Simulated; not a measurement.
Single-point calculation of MoSe$_{2}$

System: MoSe$_{2}$ (slab, 6 atoms in the cell).
Method: DFT, PBE, dispersion d3bj, plane waves, PAW, Ueff = 6 eV on Mo d, no spin polarisation.

The structure derives from an entry of the Crystallography Open Database.

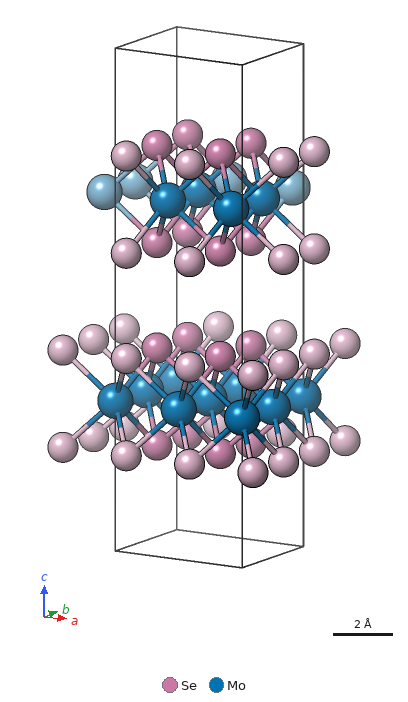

**Figure 1.** The input geometry (ball-and-stick view of the 2 × 2 repeat of the cell, with the vacuum cut short, seen slightly off an axis; neighbours outside the cell are drawn fainter). An atom can appear more than once, as a periodic image. Near neighbours in the periodic cell (some may lie outside the picture): Se has 3 Mo at 2.53 Å; Mo has 6 Se at 2.53 Å.

**Input file**
```yaml
crystal:
  lattice:
    - [3.2822146958, 0.0, 0.0]
    - [-1.6411073479, 2.8424813072, 0.0]
    - [0.0, 0.0, 46.000609035]
  atoms:
    - { symbol: Se, position: [0.3333333333, 0.6666666667, 0.3877610546] }
    - { symbol: Mo, position: [0.0, 0.0, 0.4241722097] }
    - { symbol: Se, position: [0.3333333333, 0.6666666667, 0.4605536827] }
    - { symbol: Se, position: [0.3333333333, 0.6666666667, 0.539446389] }
    - { symbol: Mo, position: [0.6666666667, 0.3333333333, 0.575827632] }
    - { symbol: Se, position: [0.3333333333, 0.6666666667, 0.612239032] }
  periodic: [true, true, false]
basis:
  ecutwfc: 420
kpoints:
  mp_grid: { grid: [12, 12, 1], shift: [0.5, 0.5, 0.0] }
hamiltonian:
  xc: pbe
  dispersion: d3bj
  hubbard: { sites: [{ species: Mo, l: d, u_eff: 6.0 }], double_counting: fll }
scf:
  occupations: { method: gaussian, width: 0.02 }
  mixing: { preconditioner: resta }
output:
  forces: true
  eigenvalues: true
  stress: true
```

Hardware: 4 threads of Intel Xeon (Sapphire Rapids), 192 GiB of memory available, shared host.

Command:
```bash
dft run input.yaml --threads 4 --pin off --max-ram 10240MiB --backend cpu --events-out ev --progress --plain --runs-dir out
```

**Log**
```
Warning: the atoms were moved onto the symmetric positions of the space group found under crystal.symmetry.tolerance 1.0e-5 (fractional; no operation is sought that the atoms, as they stand in a round, miss by more than twice it, and no atom is moved by as much as it), and the run uses the moved positions. Before a round's move an operation carried an atom to 7.28e-6 Å from where it should land, the largest such distance. Atom 1 (counting from 0) moved farthest, by 3.64e-6 Å; the longest move in fractions of the cell, of whichever atom, is 7.9e-3 of the tolerance, in 1 round. To run the atoms as typed, lower crystal.symmetry.tolerance until the operations that they miss are no longer found, or set crystal.symmetry.detect: false (a key that needs symmetry detection or time reversal refuses this as the deck is read). The positions used, in the order of the run's atom list: position: [0.3333333333333333, 0.6666666666666666, 0.3877610113]; position: [-1.8503717076008884e-17, -3.1867512745425985e-17, 0.42417228885]; position: [0.3333333333333333, 0.6666666666666666, 0.46055364685]; position: [0.3333333333333333, 0.6666666666666666, 0.5394463531499999]; position: [0.6666666666666666, 0.3333333333333333, 0.57582771115]; position: [0.3333333333333333, 0.6666666666666666, 0.6122389886999999]; The lattice was moved too: crystal.lattice keeps the space group found at crystal.symmetry.tolerance 1.0e-5 only nearly: the operation that it misses by the most changes a squared length by the fraction 2.28e-11. The run uses the lattice that is a stretch of the typed one, with no rotation, onto the one that keeps every operation to a double's rounding (on a very oblique basis the stretch itself rounds by more); the deck's lattice vector that moved farthest moved by 2.16e-11 Å. To run the lattice as typed, set crystal.symmetry.detect: false, as for the atoms. crystal.lattice made exact, in Å and degrees: [[3.2822146957783995, 0.0, 0.0], [-1.6411073478891998, 2.8424813072187067, 0.0], [0.0, 0.0, 46.000609035]]. Pasted over the deck's crystal.lattice, beside positions in fractional coordinates, it runs the same cell (given as lengths and angles, that cell in the form's own orientation, a rigid turn of the misfit's size from the one run here, for which a checkpoint.post_process_only pass over this run's state can be refused: where this run relaxes nothing, give such a pass this deck's own crystal.lattice, as typed; behind a relaxation, as crystal.lattice, the state's own cell, identity.cell in its checkpoint.json), and a matrix so pasted ends this notice, except on a very skew basis of the lattice, where the rounding of the pasted numbers themselves can read as a misfit: the cell is then moved again, and that move is told again. The lattice as run is in this notice's lattice.as_run_ang field (Run.prep()["deck_notices"] in Python, the deck_notice line of an events file, deck_notices of dft run --dry-run=json, or deck_notices in record.json in the deck's checkpoint.write directory).
Warning: crystal.symmetry: narrowed to the stabiliser of the k-point mesh — unitary ops 12 → 4; excluded 8 operations that carry a point of the 12×12×1 mesh (shift [0.5, 0.5, 0]) off the mesh (the run samples exactly the mesh kpoints.mp_grid names, as under crystal.symmetry.detect: false, and its converged state has the mesh's symmetry, not the crystal's; ε∞, the Born charges and the force constants of a linear response (`dielectric:` by the response, `phonons.method: dfpt`) are averaged over those of the crystal's operations that the state keeps within a tolerance, where `mesh_tensors`, `unaveraged_element` or `gamma_mean_max_change_ev_ang2` stands beside them; a row that `dielectric.field_direction` solves alone is averaged likewise, with nothing beside; a Γ-centred mesh of equal divisions is mapped onto itself by every operation and keeps the whole group, as does a half-shifted one under kpoints.further_shifts: images)
Se: projections on atomic orbitals take those of the free atom [Ar] 3d10 4s2 4p4, of charge +0.00 (hamiltonian.pseudopotentials.projection_atoms); the dataset's partial waves leave at most 2.3e-6 of an orbital's norm unspanned inside its sphere
Mo: projections on atomic orbitals take those of the free atom [Ar 3d10] 4s2 4p6 4d5 5s1, of charge +0.00 (hamiltonian.pseudopotentials.projection_atoms); the dataset's partial waves leave at most 6.0e-6 of an orbital's norm unspanned inside its sphere
Engine: dft, x86_64-unknown-linux-gnu
Pseudopotentials: kind: paw
Pseudopotential: Se, paw, valence charge 16, recommended cutoff 420 eV (normal), Se.paw
Pseudopotential: Mo, paw, valence charge 14, recommended cutoff 420 eV (normal), Mo.paw
Functional definition: PBE
  parameter kappa = 0.804
  parameter beta = 0.06672455060314922
  exchange = pbe_x(kappa = kappa, mu = beta*pi^2/3)
  correlation = pbe_c(beta = beta)
Crystal: 6 atoms, lattice volume = 429.169 Å³
Basis set: ecut = 420 eV, 8553 PW (Γ), exchange–correlation on 48×48×640 points (8 copies of the dense FFT grid, shifted against one another)
Bands: 56, of which v1, the nominal top of the filled ones, is band 46 counted from 1 (45 counted from 0)
Symmetry: 4 space group operations
k-points: 42 of 144
Non-local potential: Se, projectors of the file, l = 0: 2, l = 1: 2, l = 2: 3, l = 3: 1
Non-local potential: Mo, projectors of the file, l = 0: 3, l = 1: 2, l = 2: 2, l = 3: 1
PAW form: soft (Blöchl's): semilocal exchange-correlation on the pseudo side does not see the compensation charge
PAW one-centre angular grid: Se, 590 points (default); XC on 64 Gauss nodes
PAW one-centre angular grid: Mo, 590 points (default); XC on 64 Gauss nodes
Initial density: superposition of atomic densities (neutral atoms: chi_scale 0, normalization atom)
Initial wavefunctions: pseudopotential atomic-orbital guess
Functional: x = pbe(κ = 0.804, μ = 0.2195149727645171), c = pbe(β = 0.06672455060314922)
SCF iter   1: F=—  HF=-31781.713285 eV  |F-HF|=—  |Δ(HF+E_count)|=         —  Δρ=3.72e-2  dr2=8.65e0  ethr=3.10e-3  ⟨swp⟩=15.3  Hψ=13960  notcnv=0
preconditioner: resta → Resta (q_TF=auto, 2.111 Å⁻¹)  ε∞=2.4, the Penn estimate 2.4213188968985384  [insulator: Δε(μ)=1.463 eV  Ē_g=9.021 eV  σ=0.020 eV  W_gap=1.00  ℏωp=10.8 eV  vacuum switching on, ρ_ref=5.9e-3 e/Å³]
SCF iter   2: F=—  HF=-31780.803018 eV  |F-HF|=—  |Δ(HF+E_count)|=   9.10e-1  Δρ=2.41e-2  dr2=8.67e0  ethr=3.10e-3  ⟨swp⟩=4.1  Hψ=6321  notcnv=0  defer=100
SCF iter   3: F=—  HF=-31779.917594 eV  |F-HF|=—  |Δ(HF+E_count)|=   8.85e-1  Δρ=1.04e-2  dr2=4.45e-1  ethr=3.10e-3  ⟨swp⟩=3.0  Hψ=4295  notcnv=0  defer=100
SCF iter   4: F=—  HF=-31779.873552 eV  |F-HF|=—  |Δ(HF+E_count)|=   4.40e-2  Δρ=3.12e-3  dr2=6.94e-2  ethr=4.84e-4  ⟨swp⟩=3.2  Hψ=4494  notcnv=0  defer=92
SCF iter   5: F=—  HF=-31779.881867 eV  |F-HF|=—  |Δ(HF+E_count)|=   8.32e-3  Δρ=1.23e-3  dr2=3.63e-2  ethr=7.55e-5  ⟨swp⟩=3.5  Hψ=4342  notcnv=0  defer=96
SCF iter   6: F=—  HF=-31779.881826 eV  |F-HF|=—  |Δ(HF+E_count)|=   4.05e-5  Δρ=9.98e-4  dr2=1.53e-2  ethr=3.94e-5  ⟨swp⟩=3.0  Hψ=3404  notcnv=0  defer=96
SCF iter   7: F=—  HF=-31779.882196 eV  |F-HF|=—  |Δ(HF+E_count)|=   3.70e-4  Δρ=3.25e-4  dr2=7.85e-4  ethr=1.66e-5  ⟨swp⟩=2.5  Hψ=3212  notcnv=0  defer=96
SCF iter   8: F=—  HF=-31779.882880 eV  |F-HF|=—  |Δ(HF+E_count)|=   6.84e-4  Δρ=2.04e-4  dr2=3.60e-4  ethr=8.53e-7  ⟨swp⟩=3.0  Hψ=4927  notcnv=0  defer=96
SCF iter   9: F=—  HF=-31779.882956 eV  |F-HF|=—  |Δ(HF+E_count)|=   7.67e-5  Δρ=9.79e-5  dr2=4.99e-5  ethr=3.91e-7  ⟨swp⟩=3.1  Hψ=3539  notcnv=0  defer=96
SCF iter  10: F=—  HF=-31779.882886 eV  |F-HF|=—  |Δ(HF+E_count)|=   6.98e-5  Δρ=2.71e-5  dr2=2.87e-6  ethr=5.43e-8  ⟨swp⟩=3.1  Hψ=5139  notcnv=0  defer=96
SCF iter  11: F=—  HF=-31779.882886 eV  |F-HF|=—  |Δ(HF+E_count)|=   3.83e-8  Δρ=5.32e-6  dr2=1.79e-7  ethr=3.12e-9  ⟨swp⟩=3.9  Hψ=5106  notcnv=0  defer=96
SCF iter  12: F=-31779.882886 eV  HF=-31779.882886 eV  |F-HF|=2.30e-8  |Δ(HF+E_count)|=   5.73e-8  Δρ=1.56e-6  dr2=1.14e-8  ethr=1.09e-10  ⟨swp⟩=20.6  Hψ=14146  notcnv=0
SCF 1 converged in 12 iterations: F = -31779.882886 eV  dr2 = 1.14e-8
  greatest PAW one-centre occupation: 1.000 electrons in one spin orbital (limit 2), on the Se atom at site 3 (counted from 0), in its partial waves of l = 2
```

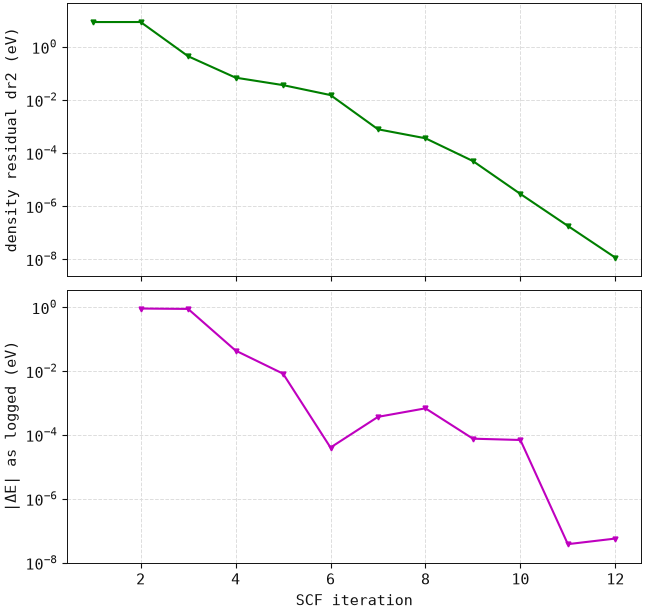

**Figure 2.** Convergence of the self-consistent field: density residual dr2 and size of the energy change against the SCF iteration. The residual falls almost steadily, with no more than small rises.

```
SCF converged after 12 iterations
Free energy (F): -31779.882886 eV
Harris-Foulkes:  -31779.882886 eV  (|F-HF|=2.30e-8)
Internal energy: -31779.882886 eV  (E = F + TS)
E sigma→0 (E₀):  -31779.882886 eV
Fermi energy:    -4.829280 eV
--- Per-component energies (eV) ---
  E_band       = -3220.935552
  E_kinetic    = 1360.067696
  E_local      = -598777.674166  (includes V_loc(G=0)·N_el)
  E_nonlocal   = -2095.612757
  E_hartree    = 298280.594885
  E_xc         = -785.865253
  E_vxc        = -853.511538  (∫ρ·V_xc dr)
  E_hubbard    = 14.739577  (on-site DFT+U / exact-exchange correction)
  E_vhub       = -2.355428  (the Hubbard potential's part of the band-sum identity)
  E_paw        = -14048.355439  (= ΣΔE_a)
  E_vpaw       = 586.986219  (= ΣTr[D̂ρ^β])
  E_aug_tail   = -0.002281  (compensation charges beyond the density's cutoff)
  E_ewald      = 284274.564892
  E_disp       = -2.340041  (pairwise vdW)
  E_smearing   = -0.000000  (= −TS)
  E_closure    = -0.000000  (closes the sum)
  Σ components = -31779.882886   (vs F -31779.882886, Δ=0.00e0)
--- Forces (eV/Å), atoms counted from 1 ---
  atom   1  Se     0.00004611    -0.00002662     0.06625854
  atom   2  Mo    -0.00009259     0.00005346    -0.00688466
  atom   3  Se     0.00004529    -0.00002615    -0.06010181
  atom   4  Se    -0.00004529     0.00002615     0.06010181
  atom   5  Mo     0.00009259    -0.00005346     0.00688466
  atom   6  Se    -0.00004611     0.00002662    -0.06625854
  max |Σ_I F_I| component: 0.00e0 eV/Å
--- 2D stress c σ (N/m, compression-positive) ---
       -0.003309       0.000404       0.000000
        0.000404      -0.002842       0.000000
        0.000000       0.000000       0.000000
  P = ½ c Tr σ = -0.0031 N/m
--- Band table (eV; the first three rows and the last of 42) ---
  k-point 0: bands = ["-65.9747", "-65.9746", "-52.6709", "-52.6709", "-52.6707", "-52.6707", "-52.6692", "-52.6692", "-52.6690", "-52.6690", "-52.6268", "-52.6268", "-52.6267", "-52.6267", "-52.6244", "-52.6244", "-52.6244", "-52.6244", "-52.6100", "-52.6095", "-52.6058", "-52.6058", "-40.0874", "-40.0874", "-39.9867", "-39.9867", "-39.9760", "-39.9760", "-19.5270", "-19.4621", "-18.5698", "-18.4766", "-11.0582", "-10.7585", "-7.7646", "-7.6806", "-7.6737", "-7.4215", "-7.4153", "-7.1036", "-6.3670", "-6.3643", "-6.3204", "-6.1446", "-6.1402", "-5.6959", "-2.5947", "-2.4930", "-2.4929", "-2.3911", "-2.3241", "-2.2591", "-2.1714", "-2.1268", "-0.3929", "-0.3645"]
  k-point 1: bands = ["-65.9702", "-65.9701", "-52.6708", "-52.6708", "-52.6700", "-52.6700", "-52.6692", "-52.6692", "-52.6683", "-52.6683", "-52.6269", "-52.6269", "-52.6268", "-52.6268", "-52.6247", "-52.6247", "-52.6244", "-52.6244", "-52.6096", "-52.6092", "-52.6055", "-52.6054", "-40.0779", "-40.0778", "-40.0299", "-40.0299", "-39.9863", "-39.9863", "-19.2942", "-19.2292", "-18.4328", "-18.3438", "-10.7702", "-10.4693", "-8.2086", "-8.1872", "-8.0624", "-7.6267", "-7.1893", "-7.1805", "-6.7825", "-6.7698", "-6.4463", "-6.1802", "-6.1772", "-5.7814", "-3.2898", "-3.0558", "-2.8331", "-2.6832", "-2.6393", "-2.5848", "-1.8685", "-1.8195", "-0.0374", "-0.0172"]
  k-point 2: bands = ["-65.9638", "-65.9637", "-52.6708", "-52.6708", "-52.6692", "-52.6692", "-52.6689", "-52.6689", "-52.6673", "-52.6673", "-52.6272", "-52.6271", "-52.6270", "-52.6269", "-52.6250", "-52.6250", "-52.6246", "-52.6246", "-52.6091", "-52.6086", "-52.6049", "-52.6049", "-40.0945", "-40.0945", "-40.0633", "-40.0633", "-40.0018", "-40.0018", "-18.9108", "-18.8458", "-18.2097", "-18.1275", "-10.3794", "-10.1017", "-8.8946", "-8.8352", "-8.5504", "-8.3164", "-7.2882", "-7.2404", "-6.8527", "-6.8479", "-6.6923", "-6.4303", "-6.4231", "-6.1307", "-3.7746", "-3.4509", "-3.0251", "-2.9719", "-2.7645", "-2.5275", "-1.5354", "-1.4782", "0.4921", "0.5265"]
  k-point 41: bands = ["-65.9509", "-65.9509", "-52.6709", "-52.6709", "-52.6691", "-52.6691", "-52.6664", "-52.6664", "-52.6648", "-52.6648", "-52.6280", "-52.6279", "-52.6273", "-52.6272", "-52.6257", "-52.6257", "-52.6248", "-52.6248", "-52.6078", "-52.6074", "-52.6036", "-52.6036", "-40.2400", "-40.2400", "-40.0341", "-40.0341", "-40.0304", "-40.0304", "-17.8197", "-17.7558", "-17.5969", "-17.5373", "-11.0291", "-10.9776", "-10.0691", "-10.0103", "-9.4024", "-9.2004", "-7.8942", "-7.8758", "-7.4084", "-7.0098", "-6.4075", "-6.1881", "-5.9387", "-5.8927", "-3.4499", "-3.4371", "-3.3723", "-3.2430", "-1.6928", "-1.5576", "-1.1637", "-1.0510", "0.0592", "0.6291"]
  the weakly bound empty levels are not read free of the cell's end (hubbard_term)
Occupation matrices written to [file]
```

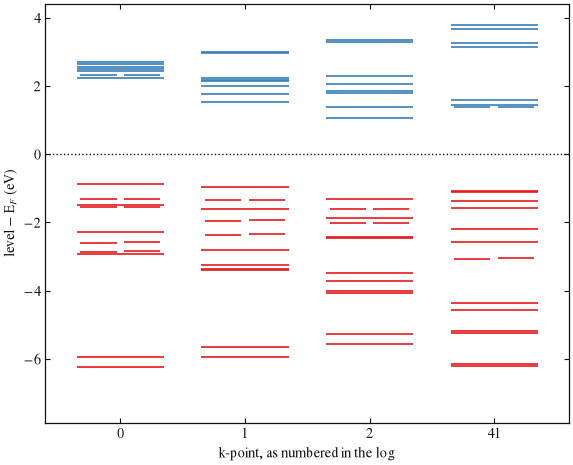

**Figure 3.** Kohn–Sham levels near the Fermi level (dotted) at the few k-points that the log prints; levels within 0.02 eV of each other stand side by side. Among these points the highest filled and lowest empty levels are 1.92 eV apart; the gap on the full mesh, 1.28 eV, has an edge at a point that isn't printed.

**Summary**

```tsv
quantity	value
outcome	converged
electrons treated	92
free energy	−31779.8829 eV
Fermi energy	−4.829 eV
gap on the k-point mesh	1.28 eV
largest force (length of the vector)	0.066 eV/Å
wall time	22 s (CPU time 82 s)
peak memory	1.8 GiB
```

**Notes**

Settings chosen away from the usual ones: hamiltonian.hubbard set to {"sites": [{"species": "Mo", "l": "d", "u_eff": 6.0}], "double_counting": "fll"}; kpoints.mp_grid.shift set to [0.5, 0.5, 0.0]; scf.mixing.preconditioner set to resta. The program warns: the structure was made exactly symmetric; the k-point mesh lowers the symmetry that the run can use.
